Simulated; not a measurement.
**A workflow on CH4 (methane)**

We compute a structure relaxation (singlet CH4, MP2/STO-3G), then vibrational wavenumbers (singlet CH4, MP2/STO-3G), then the energy (singlet CH4, MP2/pcseg-1), then the energy (doublet [CH4]+, UMP2/pcseg-1), then a geometry optimisation (doublet [CH4]+, UMP2/STO-3G) of CH4. 

The results are computed with an electronic-structure code.

4 further runs of the same task are left out: 4 for a known fault of the program.

**The experiment to reproduce.**

NIST CCCBDB quotes, for the gas: adiabatic ionisation energy 12.61 eV.

How close the calculation comes is told below.

## (1) The molecule

CH4: 5 atoms, total charge 0, spin state singlet. SMILES: `C`. All atoms were displaced at random from a relaxed shape. The run starts from this shape.

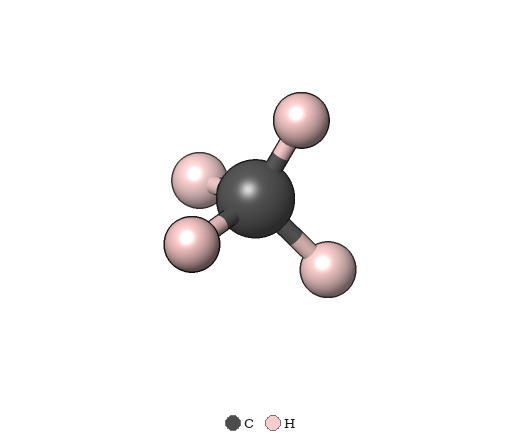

The structure, seen from a chosen angle (carbon dark grey, hydrogen pink).

## (2) A geometry optimisation at MP2/STO-3G (run 1)

Input file in.yaml:

```yaml
crystal:
  periodic: [false, false, false]
  atoms:
    - symbol: C
      position_ang: [0.050946, -0.039434, -0.005705]
    - symbol: H
      position_ang: [0.128191, -0.314714, 1.085990]
    - symbol: H
      position_ang: [-0.929228, 0.364995, -0.087280]
    - symbol: H
      position_ang: [0.149469, -0.875767, -0.553620]
    - symbol: H
      position_ang: [0.726447, 0.782638, -0.224657]
basis:
  gaussian: {orbitals: STO-3G}
relax: {}
correlation: {method: mp2}
```

Run with:

```bash
$ dft run in.yaml --threads 1 --pin off --max-ram 2610MiB --events-out events.jsonl --progress --plain --runs-dir runs
```

The log of the run:

```text
Warning: RAYON_NUM_THREADS=1 ignored (pool sized by the plan → 1); use --threads N
The last accepted step is kept in runs//last_step.txt (removed where the run ends without a failure and the disk answers)
[... 11 lines left out ...]
1 core orbitals not correlated: weight in the atoms' cores, before any rotation towards them, 1.000 or more for the frozen orbitals, at most 0.000 for the correlated occupied ones
[... 25 lines left out ...]
1 core orbitals not correlated: weight in the atoms' cores, before any rotation towards them, 1.000 or more for the frozen orbitals, at most 0.000 for the correlated occupied ones
[... 17 lines left out ...]
Dipole moment:     0.000001     0.000001    -0.000000 e Å
Checks for a lower state left out: cluster_reference
```

Wall time 0.38 s (1 thread of Arm Neoverse V1, shared host).

The path in brief:

```
step  energy from the first frame kept (eV)  largest force (eV/Å)
   1                                 0.0000                6.1685
   2                                -0.3383                0.8570
   3                                -0.3480                0.0171
   4                                -0.3480                0.0003
```

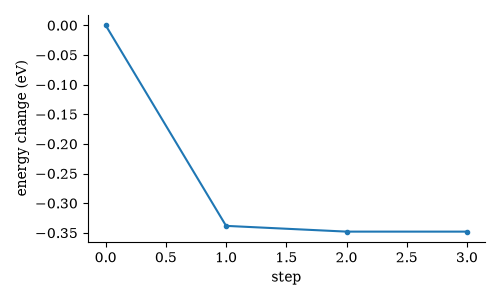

Energy along the run.

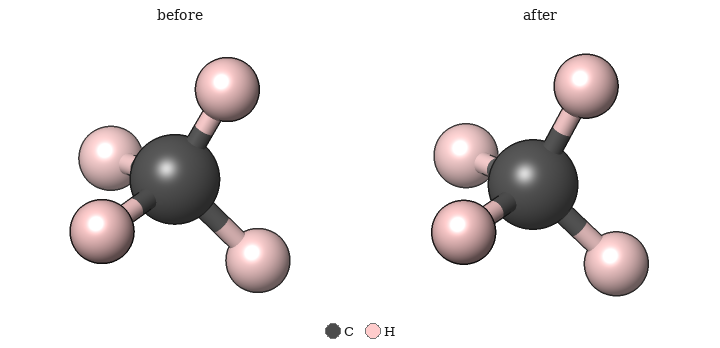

Before and after, at one scale.

After the run. Bond lengths: C1–H2 1.099 Å, C1–H3 1.099 Å, C1–H4 1.099 Å, C1–H5 1.099 Å. Angles: H2–C1–H3 109.5°, H2–C1–H4 109.5°, H2–C1–H5 109.5°, H3–C1–H4 109.5°, H3–C1–H5 109.5°, H4–C1–H5 109.5°.

## (3) Vibrational wavenumbers at MP2/STO-3G (run 2)

Input file job.yaml:

```yaml
basis:
  gaussian: {orbitals: STO-3G}
crystal:
  periodic: [false, false, false]
  atoms:
    - {symbol: C, position_ang: [0.025162, -0.016458, 0.042947]}
    - {symbol: H, position_ang: [0.157368, -0.302159, 1.096180]}
    - {symbol: H, position_ang: [-0.991005, 0.375646, -0.105586]}
    - {symbol: H, position_ang: [0.175238, -0.897350, -0.597293]}
    - {symbol: H, position_ang: [0.759062, 0.758039, -0.221520]}
phonons: {}
correlation: {method: mp2}
```

Run with:

```bash
$ dft run job.yaml --threads 1 --pin off --max-ram 2610MiB --events-out events.jsonl --progress --plain --runs-dir runs
```

The log of the run:

```text
Warning: RAYON_NUM_THREADS=1 ignored (pool sized by the plan → 1); use --threads N
[... 26 lines left out ...]
1 core orbitals not correlated: weight in the atoms' cores, before any rotation towards them, 1.000 or more for the frozen orbitals, at most 0.000 for the correlated occupied ones
[... 65 lines left out ...]
1 core orbitals not correlated: weight in the atoms' cores, before any rotation towards them, 1.000 or more for the frozen orbitals, at most 0.000 for the correlated occupied ones
[... 60 lines left out ...]
Dipole moment:     0.000001     0.000000    -0.000000 e Å
[... 1 line left out ...]
Checks for a lower state left out: cluster_reference
```

Run time: 0.79 s. Hardware: 1 thread of Arm Neoverse V1, shared host.

## (4) The energy at MP2/pcseg-1 (run 3)

Input file in.yaml:

```yaml
basis:
  gaussian: {orbitals: pcseg-1.json}
crystal:
  periodic: [false, false, false]
  atoms:
    - {symbol: C, position_ang: [0.025162, -0.016458, 0.042947]}
    - {symbol: H, position_ang: [0.157368, -0.302159, 1.096180]}
    - {symbol: H, position_ang: [-0.991005, 0.375646, -0.105586]}
    - {symbol: H, position_ang: [0.175238, -0.897350, -0.597293]}
    - {symbol: H, position_ang: [0.759062, 0.758039, -0.221520]}
correlation: {method: mp2}
output: {orbitals: {seedname: orbitals}}
```

The basis set pcseg-1 is read from a file made from the Basis Set Exchange's data (not shown).

Run with:

```bash
$ dft run in.yaml --threads 1 --pin off --max-ram 2610MiB --events-out events.jsonl --progress --plain --runs-dir runs
```

The log of the run:

```text
Warning: RAYON_NUM_THREADS=1 ignored (pool sized by the plan → 1); use --threads N
Functional definition: HF
  name "HF"
  exchange = exact_x
  correlation = 0
372 factors; integrals over basis functions are off by at most 1.0e-3 eV
mean field evaluation 1: about -1092.4907 eV, gradient 2.0e1 eV
mean field evaluation 2: about -1092.4908 eV, gradient 2.0e1 eV
mean field evaluation 4: about -1093.5444 eV, gradient 1.4e0 eV
mean field evaluation 8: about -1093.5527 eV, gradient 1.4e-6 eV
mean field -1093.55273388 eV, -40.1873217335 hartree, gradient 1.9e-6 eV, S^2 0.000000; 0 other end points of the search recorded, 0 dependent functions left out
1 core orbitals not correlated: weight in the atoms' cores, before any rotation towards them, 1.000 or more for the frozen orbitals, at most 0.000 for the correlated occupied ones
reference -1093.55273388 eV, -40.1873217335 hartree; 4, 4 occupied and 29, 29 virtual orbitals, 372 factors
second order -4.37558255 eV of doubles, -0.00000000 eV of singles
Total energy: -1097.92831643 eV, -40.3481214263 hartree
```

Wall time 0.1 s (1 thread of Arm Neoverse V1, shared host).

## (5) The doublet cation: a single-point energy at UMP2/pcseg-1 (run 4)

Input file run.yaml:

```yaml
crystal:
  periodic: [false, false, false]
  atoms:
    - symbol: C
      position_ang: [0.025162, -0.016458, 0.042947]
    - symbol: H
      position_ang: [0.157368, -0.302159, 1.096180]
    - symbol: H
      position_ang: [-0.991005, 0.375646, -0.105586]
    - symbol: H
      position_ang: [0.175238, -0.897350, -0.597293]
    - symbol: H
      position_ang: [0.759062, 0.758039, -0.221520]
basis:
  gaussian: {orbitals: pcseg-1.json}
total_charge: 1
magnetization: {spin_polarized: true, initial_magnetization: 1}
correlation: {method: mp2}
```

The basis set pcseg-1 is read from a file made from the Basis Set Exchange's data (not shown).

Run with:

```bash
$ dft run run.yaml --threads 1 --pin off --max-ram 2610MiB --events-out events.jsonl --progress --plain --runs-dir runs
```

The log of the run:

```text
Warning: RAYON_NUM_THREADS=1 ignored (pool sized by the plan → 1); use --threads N
Functional definition: HF
  name "HF"
  exchange = exact_x
  correlation = 0
372 factors; integrals over basis functions are off by at most 1.0e-3 eV
mean field evaluation 1: about -1078.4999 eV, gradient 1.8e1 eV
mean field evaluation 2: about -1078.5011 eV, gradient 1.8e1 eV
mean field evaluation 4: about -1080.0462 eV, gradient 1.3e0 eV
mean field evaluation 8: about -1080.0719 eV, gradient 1.7e-1 eV
mean field evaluation 16: about -1080.2851 eV, gradient 1.3e-2 eV
mean field evaluation 32: about -1080.2851 eV, gradient 3.9e-3 eV
mean field evaluation 64: about -1080.2273 eV, gradient 6.8e-3 eV
mean field -1080.28510700 eV, -39.6997454387 hartree, gradient 1.2e-6 eV, S^2 0.756773; 9 other end points of the search recorded, 0 dependent functions left out
1 core orbitals not correlated: weight in the atoms' cores, before any rotation towards them, 1.000 or more for the frozen orbitals, at most 0.000 for the correlated occupied ones
reference -1080.28510700 eV, -39.6997454387 hartree; 4, 3 occupied and 29, 30 virtual orbitals, 372 factors
second order -3.47893894 eV of doubles, -0.00000000 eV of singles
Total energy: -1083.76404594 eV, -39.8275940868 hartree
```

Run time: 0.3 s. Hardware: 1 thread of Arm Neoverse V1, shared host.

## (6) The doublet cation: a structure relaxation at UMP2/STO-3G (run 5)

Changes to run.yaml since step 5:

```diff
@@ -14,5 +14,10 @@
 basis:
-  gaussian: {orbitals: pcseg-1.json}
+  gaussian:
+    orbitals: STO-3G
 total_charge: 1
-magnetization: {spin_polarized: true, initial_magnetization: 1}
-correlation: {method: mp2}
+magnetization:
+  spin_polarized: true
+  initial_magnetization: 1
+correlation:
+  method: mp2
+relax: {}
```

Run with:

```bash
$ dft run run.yaml --threads 1 --pin off --max-ram 2610MiB --events-out events.jsonl --progress --plain --runs-dir runs
```

The log of the run:

```text
Warning: RAYON_NUM_THREADS=1 ignored (pool sized by the plan → 1); use --threads N
The last accepted step is kept in runs//last_step.txt (removed where the run ends without a failure and the disk answers)
[... 30 lines left out ...]
1 core orbitals not correlated: weight in the atoms' cores, before any rotation towards them, 1.000 or more for the frozen orbitals, at most 0.000 for the correlated occupied ones
[... 140 lines left out ...]
1 core orbitals not correlated: weight in the atoms' cores, before any rotation towards them, 1.000 or more for the frozen orbitals, at most 0.000 for the correlated occupied ones
[... 134 lines left out ...]
Dipole moment:    -0.000051    -0.000032    -0.000103 e Å
Checks for a lower state left out: cluster_reference
```

Run time: 3.3 s. Hardware: 1 thread of Arm Neoverse V1, shared host.

The path in brief:

```
step  energy from the first frame kept (eV)  largest force (eV/Å)
   1                                 0.0000                9.9871
   3                                -1.3042                0.6550
   5                                -1.3308                0.0290
   7                                -1.3313                0.0416
   9                                -1.3316                0.0611
  11                                -1.3218                1.1558
  13                                -1.4252                0.4183
  15                                -1.4370                0.2889
  17                                -1.4378                0.0617
  19                                -1.4379                0.0110
  21                                -1.4381                0.0676
  23                                -1.4390                0.1082
  25                                -1.4411                0.1508
  27                                -1.4560                0.1552
  29                                -1.4813                0.5874
  31                                -1.4544                0.5543
  33                                -1.5096                0.0210
  34                                -1.5097                0.0021
```

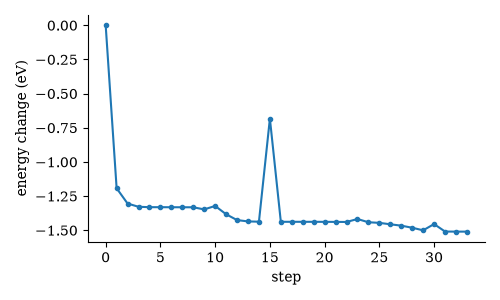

Energy along the run.

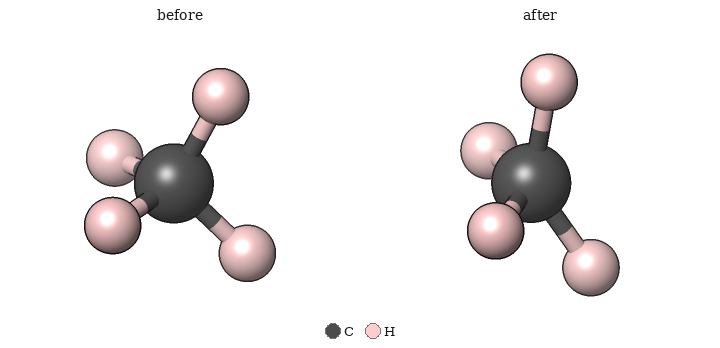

Before and after, at one scale.

After the run. Bond lengths: C1–H2 1.150 Å, C1–H3 1.150 Å, C1–H4 1.150 Å, C1–H5 1.150 Å. Angles: H2–C1–H3 97.4°, H2–C1–H4 137.9°, H2–C1–H5 97.4°, H3–C1–H4 97.4°, H3–C1–H5 137.9°, H4–C1–H5 97.4°.

## (7) Summary of results

| quantity | value |
| --- | --- |
| run 1, MP2/STO-3G: total energy at the end | -39.78307 Eh |
| run 1, MP2/STO-3G: dipole moment (correlated density) | 0.00 D |
| run 1, MP2/STO-3G: correlation energy (1 core orbital frozen) | -57.1 mEh |
| run 2, MP2/STO-3G: largest force on an atom | 0.000 eV/Å |
| run 2, MP2/STO-3G: lowest harmonic wavenumber | 1577 cm⁻¹ |
| run 2, MP2/STO-3G: highest harmonic wavenumber | 3600 cm⁻¹ |
| run 2, MP2/STO-3G: zero-point energy | 134.5 kJ/mol |
| run 3, MP2/pcseg-1: total energy | -40.34812 Eh |
| run 3, MP2/pcseg-1: HOMO energy (Hartree–Fock orbitals) | -14.78 eV |
| run 3, MP2/pcseg-1: LUMO energy (Hartree–Fock orbitals) | 4.55 eV |
| run 3, MP2/pcseg-1: HOMO–LUMO gap (Hartree–Fock orbitals) | 19.33 eV |
| run 3, MP2/pcseg-1: correlation energy (1 core orbital frozen) | -160.8 mEh |
| doublet cation, run 4: total energy | -39.82759 Eh |
| doublet cation, run 4: correlation energy (1 core orbital frozen) | -127.8 mEh |
| doublet cation, run 4: ⟨S²⟩ of the reference determinant | 0.757 |
| doublet cation, run 5: total energy at the end | -39.34530 Eh |
| doublet cation, run 5: correlation energy (1 core orbital frozen) | -52.2 mEh |
| doublet cation, run 5: ⟨S²⟩ of the reference determinant | 0.752 |
| vertical ionisation energy (to the doublet cation), MP2/pcseg-1 | 14.164 eV |
| adiabatic ionisation energy (to the doublet cation, no zero-point term), MP2/STO-3G | 11.912 eV |

In words: At MP2/pcseg-1: removing an electron at fixed nuclei costs 14.16 eV (327 kcal/mol). At MP2/STO-3G: the adiabatic ionisation energy (to the doublet cation, no zero-point term) is 11.91 eV (275 kcal/mol). The measured adiabatic value is 12.61 eV (NIST CCCBDB), which includes the change in zero-point energy. In a minimal basis such a difference can be off by several eV, whatever the method. The optimisation (run 1, MP2/STO-3G) took 3 steps and changed the energy by -0.348 eV. Mulliken charges (run 1, MP2/STO-3G) run from -0.24 on C1 to +0.06 on H2.
